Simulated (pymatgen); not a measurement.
# Reading strain from powder lines: RbCaFe₄As₄

RbCaFe₄As₄, tetragonal, space group P4/mmm (No. 123), a = 3.939 Å and c = 12.256 Å (computed by DFT). Kinematic patterns for Cu Kα radiation (1.5418 Å), computed for this cell and for copies with all axes scaled by −2.0 % and +2.0 %.

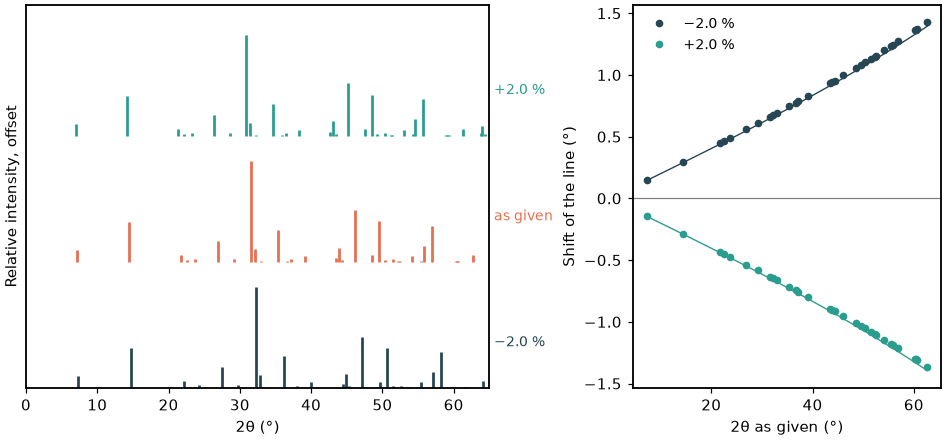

When every axis shrinks by 2.0 %, (001) at 7.21° moves by 0.15° and (117) at 62.67° by 1.43°. Differentiating Bragg's law gives Δ(2θ) = −2 tan θ · Δd/d (the curves on the right), so the same strain shifts lines at high angles most. That's why lattice constants are best taken from them. The structure is taken as given: this run doesn't tell whether it is the form that the compound takes at room conditions.

Wall times of the underlying runs (pymatgen, X-ray powder pattern, RbCaFe4As4): 3 runs, 1.6 to 1.7 s each, on 1 thread of Arm Neoverse V1, shared host.
